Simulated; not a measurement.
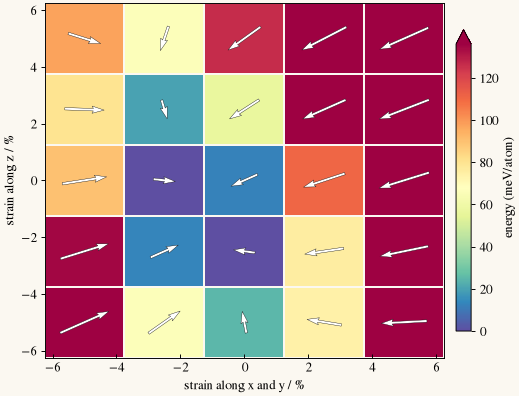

Energy landscape of W (Im-3m, No. 229; 1 atom in the cell). The cell is strained homogeneously, by one strain along x and y and another along z, with fractional coordinates fixed (x, y and z along the cube axes). Coordinates scanned: (1) strain along x and y; (2) strain along z. The scan uses a 5 × 5 grid. Energies: meV/atom, counted from the lowest grid point. The reference cell is the one listed in the database, not relaxed at this level. Level of theory: DFT PBEsol, scalar-relativistic, plane waves, PAW. Settings: cutoff 420 eV, k-mesh 20×20×20, gaussian smearing 0.15 eV, no spin polarisation.

In the figure: one coloured cell a grid point, arrows along the force (downhill), their lengths compressed, one colour for all values above the top of the scale. 

Q: Summarise what can be read from the map.

A: The lowest grid point is at strain along x and y = −2.5 %, strain along z = 0.0 %. The bottom of the well lies between grid points, at about strain along x and y = −1.3 %, strain along z = −1.3 %, about 9.7 meV/atom lower on the interpolated surface. It is the only kind of minimum in the scanned range. The highest grid point, strain along x and y = 5.0 %, strain along z = 5.0 %, lies 462 meV/atom above the lowest. Round the minimum the valley is somewhat tilted: raising strain along x and y shifts the best value of strain along z downwards (coupling k₁₂/√(k₁₁k₂₂) about 0.4).
